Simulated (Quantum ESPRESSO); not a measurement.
**Run report: WS, single-point calculation**

The run: single-point calculation of WS (Pm-3m, 2 atoms in the cell). Method and program: Kohn-Sham DFT of a periodic cell, PBE, SSSP 1.3 efficiency PBE, no spin polarisation (Quantum ESPRESSO 7.5).

The structure was made by swapping elements on the sites of another compound; it need not be a known phase.

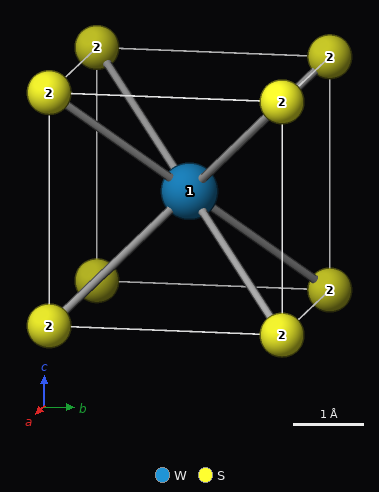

Figure 1. The structure (ball-and-stick view of the cell of the calculation, seen slightly off an axis; atoms are numbered from 1 in the order of the input). An atom can appear more than once, as a periodic image. Near neighbours in the periodic cell (some may lie outside the picture): W has 8 S at 2.98 Å; S has 8 W at 2.98 Å.

**Results in brief**

- outcome: converged
- space group (tolerance 0.01 Å): Pm-3m (221)
- electrons treated: 20
- free energy: −2490.3555 eV
- Fermi energy: 12.051 eV
- gap on the k-point mesh: none (metallic)
- pressure: −35.61 GPa
- largest force (length of the vector): under 0.001 eV/Å
- hardware: 1 thread of Intel Xeon (Sapphire Rapids), 16 GiB of memory available, shared host
- wall time: 27 s
- peak memory: 0.34 GiB

Notes on the run: negative rho. Spin–orbit coupling is left out, which matters for W. The cell is under a tension of 36 GPa at this level, so it is not at its equilibrium volume.

**Input**
```
&CONTROL
  calculation = 'scf'
  prefix = 'pwscf'
  outdir = './tmp'
  pseudo_dir = './pseudo'
  tprnfor = .true.
  tstress = .true.
  disk_io = 'nowf'
/
&SYSTEM
  ibrav = 0
  nat = 2
  ntyp = 2
  ecutwfc = 55
  ecutrho = 440
  nbnd = 16
  occupations = 'smearing'
  smearing = 'fd'
  degauss = 0.00367493
/
&ELECTRONS
  conv_thr = 4d-10
  electron_maxstep = 120
  mixing_beta = 0.5
/
ATOMIC_SPECIES
W    183.8400 W_pbe_v1.2.uspp.F.UPF
S     32.0600 s_pbe_v1.4.uspp.F.UPF
CELL_PARAMETERS angstrom
   3.4448484800    0.0000000000    0.0000000000
   0.0000000000    3.4448484800    0.0000000000
   0.0000000000    0.0000000000    3.4448484800
ATOMIC_POSITIONS crystal
W      0.5000000000    0.5000000000    0.5000000000
S      0.0000000000    0.0000000000    0.0000000000
K_POINTS automatic
8 8 8 0 0 0
```

Run as:
```bash
OMP_NUM_THREADS=1 pw.x -in pw.in > pw.out
```

**The program's output**
```
This program is part of the open-source Quantum ESPRESSO suite
     for quantum simulation of materials; please cite
         "P. Giannozzi et al., J. Phys.:Condens. Matter 21 395502 (2009);
         "P. Giannozzi et al., J. Phys.:Condens. Matter 29 465901 (2017);
         "P. Giannozzi et al., J. Chem. Phys. 152 154105 (2020);
          URL
     in publications or presentations arising from this work. More details at

     Message from routine setup:
     using ibrav=0 with symmetry is DISCOURAGED, use correct ibrav instead

     G-vector sticks info
     --------------------
     sticks:   dense  smooth     PW     G-vecs:    dense   smooth      PW
     Sum        1481     749    233                43003    15275    2601

     Using Slab Decomposition

     bravais-lattice index     =            0
     lattice parameter (alat)  =       6.5098  a.u.
     unit-cell volume          =     275.8716 (a.u.)^3
     number of atoms/cell      =            2
     number of atomic types    =            2
     number of electrons       =        20.00
     number of Kohn-Sham states=           16
     kinetic-energy cutoff     =      55.0000  Ry
     charge density cutoff     =     440.0000  Ry
     scf convergence threshold =      4.0E-10
     mixing beta               =       0.5000
     number of iterations used =            8  plain     mixing
     Exchange-correlation=  SLA  PW   PBX  PBC
                           (   1   4   3   4   0   0   0)

     celldm(1)=   6.509820  celldm(2)=   0.000000  celldm(3)=   0.000000
     celldm(4)=   0.000000  celldm(5)=   0.000000  celldm(6)=   0.000000

     crystal axes: (cart. coord. in units of alat)
               a(1) = (   1.000000   0.000000   0.000000 )
               a(2) = (   0.000000   1.000000   0.000000 )
               a(3) = (   0.000000   0.000000   1.000000 )

     reciprocal axes: (cart. coord. in units 2 pi/alat)
               b(1) = (  1.000000  0.000000  0.000000 )
               b(2) = (  0.000000  1.000000  0.000000 )
               b(3) = (  0.000000  0.000000  1.000000 )

     PseudoPot. # 1 for W  read from file:
     W_pbe_v1.2.uspp.F.UPF
     Pseudo is Ultrasoft + core correction, Zval = 14.0
     Generated by new atomic code, or converted to UPF format
     Using radial grid of  923 points,  8 beta functions with:
                l(1) =   0
                l(2) =   0
                l(3) =   0
                l(4) =   1
                l(5) =   1
                l(6) =   2
                l(7) =   2
                l(8) =   3
     Q(r) pseudized with  6 coefficients,  rinner =    1.350   1.350   1.350
                                                       1.350   1.350   1.350
                                                       1.350

     PseudoPot. # 2 for S  read from file:
     s_pbe_v1.4.uspp.F.UPF
     Pseudo is Ultrasoft + core correction, Zval =  6.0
     Generated by new atomic code, or converted to UPF format
     Using radial grid of  907 points,  6 beta functions with:
                l(1) =   0
                l(2) =   0
                l(3) =   1
                l(4) =   1
                l(5) =   2
                l(6) =   2
     Q(r) pseudized with  8 coefficients,  rinner =    1.300   1.300   1.300
                                                       1.300   1.300

     atomic species   valence    mass     pseudopotential
     W                14.00   183.84000     W ( 1.00)
     S                 6.00    32.06000     S ( 1.00)

     48 Sym. Ops., with inversion, found

   Cartesian axes

     site n.     atom                  positions (alat units)
         1        W      tau(   1) = (   0.5000000   0.5000000   0.5000000  )
         2        S      tau(   2) = (   0.0000000   0.0000000   0.0000000  )

     number of k points=    35  Fermi-Dirac smearing, width (Ry)=  0.0037
                       cart. coord. in units 2pi/alat
        k(    1) = (   0.0000000   0.0000000   0.0000000), wk =   0.0039062
        k(    2) = (   0.0000000   0.0000000   0.1250000), wk =   0.0234375
        k(    3) = (   0.0000000   0.0000000   0.2500000), wk =   0.0234375
        k(    4) = (   0.0000000   0.0000000   0.3750000), wk =   0.0234375
        k(    5) = (   0.0000000   0.0000000  -0.5000000), wk =   0.0117188
        k(    6) = (   0.0000000   0.1250000   0.1250000), wk =   0.0468750
        k(    7) = (   0.0000000   0.1250000   0.2500000), wk =   0.0937500
        k(    8) = (   0.0000000   0.1250000   0.3750000), wk =   0.0937500
        k(    9) = (   0.0000000   0.1250000  -0.5000000), wk =   0.0468750
        k(   10) = (   0.0000000   0.2500000   0.2500000), wk =   0.0468750
        k(   11) = (   0.0000000   0.2500000   0.3750000), wk =   0.0937500
        k(   12) = (   0.0000000   0.2500000  -0.5000000), wk =   0.0468750
        k(   13) = (   0.0000000   0.3750000   0.3750000), wk =   0.0468750
        k(   14) = (   0.0000000   0.3750000  -0.5000000), wk =   0.0468750
        k(   15) = (   0.0000000  -0.5000000  -0.5000000), wk =   0.0117188
        k(   16) = (   0.1250000   0.1250000   0.1250000), wk =   0.0312500
        k(   17) = (   0.1250000   0.1250000   0.2500000), wk =   0.0937500
        k(   18) = (   0.1250000   0.1250000   0.3750000), wk =   0.0937500
        k(   19) = (   0.1250000   0.1250000  -0.5000000), wk =   0.0468750
        k(   20) = (   0.1250000   0.2500000   0.2500000), wk =   0.0937500
        k(   21) = (   0.1250000   0.2500000   0.3750000), wk =   0.1875000
        k(   22) = (   0.1250000   0.2500000  -0.5000000), wk =   0.0937500
        k(   23) = (   0.1250000   0.3750000   0.3750000), wk =   0.0937500
        k(   24) = (   0.1250000   0.3750000  -0.5000000), wk =   0.0937500
        k(   25) = (   0.1250000  -0.5000000  -0.5000000), wk =   0.0234375
        k(   26) = (   0.2500000   0.2500000   0.2500000), wk =   0.0312500
        k(   27) = (   0.2500000   0.2500000   0.3750000), wk =   0.0937500
        k(   28) = (   0.2500000   0.2500000  -0.5000000), wk =   0.0468750
        k(   29) = (   0.2500000   0.3750000   0.3750000), wk =   0.0937500
        k(   30) = (   0.2500000   0.3750000  -0.5000000), wk =   0.0937500
        k(   31) = (   0.2500000  -0.5000000  -0.5000000), wk =   0.0234375
        k(   32) = (   0.3750000   0.3750000   0.3750000), wk =   0.0312500
        k(   33) = (   0.3750000   0.3750000  -0.5000000), wk =   0.0468750
        k(   34) = (   0.3750000  -0.5000000  -0.5000000), wk =   0.0234375
        k(   35) = (  -0.5000000  -0.5000000  -0.5000000), wk =   0.0039062

     Dense  grid:    43003 G-vectors     FFT dimensions: (  45,  45,  45)

     Smooth grid:    15275 G-vectors     FFT dimensions: (  32,  32,  32)

     Initial potential from superposition of free atoms

     starting charge      19.8996, renormalised to      20.0000

     negative rho (up, down):  6.323E-02 0.000E+00
     Starting wfcs are   17 randomized atomic wfcs

     Self-consistent Calculation

     iteration #  1     ecut=    55.00 Ry     beta= 0.50
     Davidson diagonalization with overlap
     ethr =  1.00E-02,  avg # of iterations =  3.7

     Threshold (ethr) on eigenvalues was too large:
     Diagonalizing with lowered threshold

     Davidson diagonalization with overlap
     ethr =  3.75E-04,  avg # of iterations =  2.1

     negative rho (up, down):  6.517E-02 0.000E+00

     total energy              =    -183.00807202 Ry
     estimated scf accuracy    <       0.08083228 Ry

     iteration #  2     ecut=    55.00 Ry     beta= 0.50
     Davidson diagonalization with overlap
     ethr =  4.04E-04,  avg # of iterations =  2.2

     negative rho (up, down):  6.636E-02 0.000E+00

     total energy              =    -183.02046482 Ry
     estimated scf accuracy    <       0.08939178 Ry

     iteration #  3     ecut=    55.00 Ry     beta= 0.50
     Davidson diagonalization with overlap
     ethr =  4.04E-04,  avg # of iterations =  1.4

     negative rho (up, down):  6.779E-02 0.000E+00

     total energy              =    -183.03741877 Ry
     estimated scf accuracy    <       0.00196835 Ry

     iteration #  4     ecut=    55.00 Ry     beta= 0.50
     Davidson diagonalization with overlap
     ethr =  9.84E-06,  avg # of iterations =  4.4

     negative rho (up, down):  6.840E-02 0.000E+00

     total energy              =    -183.03772995 Ry
     estimated scf accuracy    <       0.00012005 Ry

     iteration #  5     ecut=    55.00 Ry     beta= 0.50
     Davidson diagonalization with overlap
     ethr =  6.00E-07,  avg # of iterations =  3.2

     negative rho (up, down):  6.827E-02 0.000E+00

     total energy              =    -183.03775394 Ry
     estimated scf accuracy    <       0.00000440 Ry

     iteration #  6     ecut=    55.00 Ry     beta= 0.50
     Davidson diagonalization with overlap
     ethr =  2.20E-08,  avg # of iterations =  4.2

     negative rho (up, down):  6.810E-02 0.000E+00

     total energy              =    -183.03775622 Ry
     estimated scf accuracy    <       0.00000024 Ry

     iteration #  7     ecut=    55.00 Ry     beta= 0.50
     Davidson diagonalization with overlap
     ethr =  1.22E-09,  avg # of iterations =  2.5

     negative rho (up, down):  6.810E-02 0.000E+00

     total energy              =    -183.03775628 Ry
     estimated scf accuracy    <          7.0E-09 Ry

     iteration #  8     ecut=    55.00 Ry     beta= 0.50
     Davidson diagonalization with overlap
     ethr =  3.52E-11,  avg # of iterations =  4.0

     negative rho (up, down):  6.811E-02 0.000E+00

     End of self-consistent calculation

          k = 0.0000 0.0000 0.0000 (  1935 PWs)   bands (ev):

   -62.8562 -26.8991 -26.8991 -26.8991  -2.4381   9.6037   9.6037   9.7036
     9.7036   9.7036  11.1153  12.7207  12.7207  12.7207  20.5358  20.5358

          k = 0.0000 0.0000 0.1250 (  1895 PWs)   bands (ev):

   -62.8559 -26.9109 -26.8981 -26.8981  -2.3177   8.1368   9.5539   9.5539
     9.6837  10.2864  12.2698  12.7573  12.9401  12.9401  20.0518  20.7991

          k = 0.0000 0.0000 0.2500 (  1891 PWs)   bands (ev):

   -62.8551 -26.9394 -26.8958 -26.8958  -1.9983   6.4929   9.2412   9.2412
     9.8907  11.2511  12.8481  13.4697  13.4697  13.7047  19.0497  20.5205

          k = 0.0000 0.0000 0.3750 (  1908 PWs)   bands (ev):

   -62.8543 -26.9678 -26.8934 -26.8934  -1.6228   5.2706   8.9733   8.9733
    10.1214  12.5857  12.9425  14.0567  14.0567  14.7690  18.1789  18.5158

          k = 0.0000 0.0000-0.5000 (  1888 PWs)   bands (ev):

   -62.8540 -26.9795 -26.8924 -26.8924  -1.4435   4.8030   8.8717   8.8717
    10.2257  12.9828  13.3839  14.3406  14.3406  15.5448  16.9520  17.8398

          k = 0.0000 0.1250 0.1250 (  1897 PWs)   bands (ev):

   -62.8555 -26.9103 -26.9096 -26.8972  -2.2043   7.9299   8.5219   9.4773
    10.0093  10.9523  12.1022  12.5360  13.3033  13.7292  20.1002  20.7481

          k = 0.0000 0.1250 0.2500 (  1904 PWs)   bands (ev):

   -62.8548 -26.9383 -26.9074 -26.8948  -1.9052   6.5839   8.4948   9.2855
    10.2226  11.5854  12.4907  12.5463  13.7099  14.8134  19.4391  19.8171

          k = 0.0000 0.1250 0.3750 (  1901 PWs)   bands (ev):

   -62.8540 -26.9665 -26.9050 -26.8925  -1.5577   5.4523   8.5441   9.0913
    10.2942  12.6202  12.6231  13.1766  13.9570  15.5133  17.9732  18.7242

          k = 0.0000 0.1250-0.5000 (  1906 PWs)   bands (ev):

   -62.8537 -26.9782 -26.9040 -26.8915  -1.3939   5.0165   8.5452   9.0116
    10.3237  12.7151  13.3387  13.4677  14.0253  16.0535  16.6154  18.4505

          k = 0.0000 0.2500 0.2500 (  1893 PWs)   bands (ev):

   -62.8540 -26.9362 -26.9349 -26.8925  -1.6637   6.5536   7.6731   9.3730
    10.5110  12.0488  12.1164  12.2446  13.7665  15.4538  18.9631  20.1868

          k = 0.0000 0.2500 0.3750 (  1906 PWs)   bands (ev):

   -62.8532 -26.9635 -26.9328 -26.8902  -1.3924   5.9353   7.7178   9.4183
    10.4384  12.0713  12.2874  12.9408  13.4710  15.2142  18.4445  20.1956

          k = 0.0000 0.2500-0.5000 (  1914 PWs)   bands (ev):

   -62.8529 -26.9750 -26.9316 -26.8893  -1.2686   5.6148   7.8412   9.4208
    10.3433  12.1781  12.5232  13.2245  13.2896  15.0648  17.9768  20.0726

          k = 0.0000 0.3750 0.3750 (  1901 PWs)   bands (ev):

   -62.8524 -26.9608 -26.9601 -26.8879  -1.2133   6.4287   7.1523   9.8369
    10.0824  11.7289  12.0199  12.7265  13.3540  14.7505  19.2504  20.5789

          k = 0.0000 0.3750-0.5000 (  1910 PWs)   bands (ev):

   -62.8521 -26.9718 -26.9592 -26.8870  -1.1344   6.4442   7.2184   9.7653
    10.0522  11.7390  11.9262  12.2380  13.6059  14.7493  19.2001  20.5372

          k = 0.0000-0.5000-0.5000 (  1924 PWs)   bands (ev):

   -62.8518 -26.9705 -26.9705 -26.8861  -1.0758   6.9770   6.9770   9.2300
    10.5753  11.5767  11.5767  11.7225  13.8727  14.7940  19.8856  19.8856

          k = 0.1250 0.1250 0.1250 (  1887 PWs)   bands (ev):

   -62.8552 -26.9095 -26.9086 -26.9086  -2.0969   7.8713   8.5157   8.5157
    10.7732  10.7732  12.3485  12.8529  12.8529  14.3744  20.4890  20.4890

          k = 0.1250 0.1250 0.2500 (  1900 PWs)   bands (ev):

   -62.8544 -26.9372 -26.9067 -26.9062  -1.8150   6.7057   8.4729   8.5908
    10.5410  11.6119  12.2054  13.0345  13.4974  14.9878  19.8376  19.8571

          k = 0.1250 0.1250 0.3750 (  1910 PWs)   bands (ev):

   -62.8537 -26.9653 -26.9043 -26.9037  -1.4906   5.6298   8.3922   8.8787
    10.4643  12.0947  12.5793  13.1938  14.1282  15.3521  18.2662  19.1946

          k = 0.1250 0.1250-0.5000 (  1910 PWs)   bands (ev):

   -62.8533 -26.9769 -26.9032 -26.9027  -1.3391   5.2152   8.3493   8.9800
    10.4642  12.2876  12.6742  13.4382  14.4146  15.8946  16.9717  19.2278

          k = 0.1250 0.2500 0.2500 (  1901 PWs)   bands (ev):

   -62.8537 -26.9351 -26.9338 -26.9040  -1.5814   6.7520   7.6339   8.6407
    10.7665  11.6400  12.3700  12.8757  13.6341  15.1013  19.4869  20.5517

          k = 0.1250 0.2500 0.3750 (  1903 PWs)   bands (ev):

   -62.8529 -26.9623 -26.9317 -26.9016  -1.3194   6.0920   7.6584   8.8987
    10.6604  11.7535  12.2174  13.2040  13.7680  15.2052  18.5110  19.9581

          k = 0.1250 0.2500-0.5000 (  1896 PWs)   bands (ev):

   -62.8525 -26.9738 -26.9306 -26.9006  -1.2001   5.7593   7.7241   9.1151
    10.5643  11.7741  11.9521  13.5031  14.0483  15.2733  17.8560  19.4327

          k = 0.1250 0.3750 0.3750 (  1889 PWs)   bands (ev):

   -62.8521 -26.9596 -26.9589 -26.8992  -1.1329   6.5242   7.0658   9.0781
    10.3700  11.8296  11.8341  13.3563  13.4648  14.9441  18.7272  19.8435

          k = 0.1250 0.3750-0.5000 (  1900 PWs)   bands (ev):

   -62.8518 -26.9706 -26.9580 -26.8983  -1.0502   6.4676   7.1127   9.2797
    10.0102  11.7210  11.8014  13.2937  13.6830  14.8608  18.7288  19.4672

          k = 0.1250-0.5000-0.5000 (  1904 PWs)   bands (ev):

   -62.8514 -26.9693 -26.9693 -26.8973  -0.9844   6.8696   6.8696   9.3350
     9.6003  11.8095  11.8095  12.8412  13.8839  14.8279  19.1313  19.1313

          k = 0.2500 0.2500 0.2500 (  1899 PWs)   bands (ev):

   -62.8529 -26.9329 -26.9312 -26.9312  -1.3688   7.2043   7.5304   7.5304
    11.3288  11.3288  12.2343  13.6179  13.6179  14.6142  19.9104  19.9104

          k = 0.2500 0.2500 0.3750 (  1899 PWs)   bands (ev):

   -62.8521 -26.9594 -26.9296 -26.9286  -1.1317   6.4636   7.4169   8.0441
    11.2145  11.5108  11.8721  13.5354  14.2852  14.9625  18.6636  18.6752

          k = 0.2500 0.2500-0.5000 (  1894 PWs)   bands (ev):

   -62.8518 -26.9707 -26.9285 -26.9275  -1.0243   6.1150   7.3676   8.4420
    11.1744  11.1956  11.8290  13.7205  14.5979  15.4881  17.5874  18.1472

          k = 0.2500 0.3750 0.3750 (  1895 PWs)   bands (ev):

   -62.8513 -26.9567 -26.9561 -26.9265  -0.9240   6.7053   6.8671   7.8830
    10.9889  11.8287  12.0787  13.7930  14.1242  15.1548  17.7044  18.4017

          k = 0.2500 0.3750-0.5000 (  1896 PWs)   bands (ev):

   -62.8510 -26.9677 -26.9552 -26.9254  -0.8308   6.4789   6.8707   7.9748
    10.7964  12.0164  12.1627  13.8488  14.3316  15.1578  17.5747  17.7449

          k = 0.2500-0.5000-0.5000 (  1876 PWs)   bands (ev):

   -62.8507 -26.9665 -26.9665 -26.9243  -0.7443   6.6313   6.6313   7.8339
    10.6793  12.4506  12.4506  13.9112  13.9901  14.9010  17.6389  17.6389

          k = 0.3750 0.3750 0.3750 (  1896 PWs)   bands (ev):

   -62.8505 -26.9541 -26.9534 -26.9534  -0.6893   6.6807   6.6807   7.0944
    11.6946  12.3326  12.3326  14.3330  14.3330  15.1316  17.0031  17.0031

          k = 0.3750 0.3750-0.5000 (  1892 PWs)   bands (ev):

   -62.8502 -26.9648 -26.9527 -26.9522  -0.5824   6.4416   6.6066   7.0136
    11.9827  12.4372  12.8860  14.0106  14.7865  15.4461  16.2369  16.4690

          k = 0.3750-0.5000-0.5000 (  1892 PWs)   bands (ev):

   -62.8499 -26.9636 -26.9636 -26.9513  -0.4685   6.4160   6.4160   6.7408
    12.3449  13.4016  13.4016  13.9387  14.6559  14.8960  16.0844  16.0844

          k =-0.5000-0.5000-0.5000 (  1904 PWs)   bands (ev):

   -62.8496 -26.9624 -26.9624 -26.9624  -0.3402   6.3321   6.3321   6.3321
    13.9502  13.9502  14.4090  14.4090  14.4091  14.8660  14.8660  14.8660

     the Fermi energy is    12.0513 ev

!    total energy              =    -183.03775628 Ry
     estimated scf accuracy    <          2.3E-10 Ry
     smearing contrib. (-TS)   =      -0.00216002 Ry
     internal energy E=F+TS    =    -183.03559626 Ry

     The total energy is F=E-TS. E is the sum of the following terms:
     one-electron contribution =     -37.87046685 Ry
     hartree contribution      =      25.83105329 Ry
     xc contribution           =     -49.18356150 Ry
     ewald contribution        =    -121.81262120 Ry

     convergence has been achieved in   8 iterations

     negative rho (up, down):  6.811E-02 0.000E+00

     Forces acting on atoms (cartesian axes, Ry/au):

     atom    1 type  1   force =     0.00000000    0.00000000    0.00000000
     atom    2 type  2   force =     0.00000000    0.00000000    0.00000000

     Total force =     0.000000     Total SCF correction =     0.000000

     Computing stress (Cartesian axis) and pressure

     negative rho (up, down):  6.811E-02 0.000E+00
          total   stress  (Ry/bohr**3)                   (kbar)     P=     -356.12
  -0.00242087   0.00000000   0.00000000         -356.12        0.00        0.00
   0.00000000  -0.00242087   0.00000000            0.00     -356.12        0.00
   0.00000000   0.00000000  -0.00242087            0.00        0.00     -356.12

=------------------------------------------------------------------------------=
   JOB DONE.
=------------------------------------------------------------------------------=
```

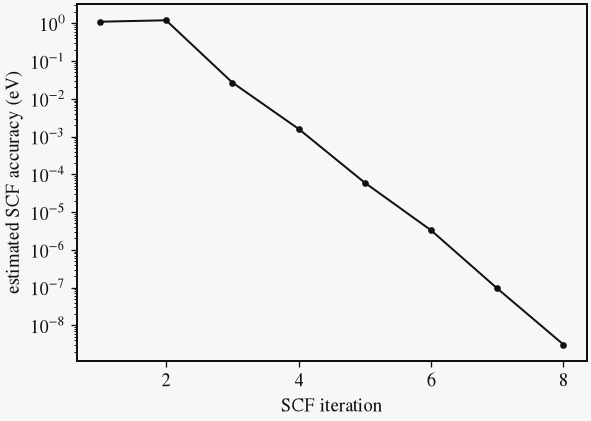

Figure 2. Convergence of the self-consistent field: estimated SCF accuracy against the iteration. The field takes 8 iterations in all.
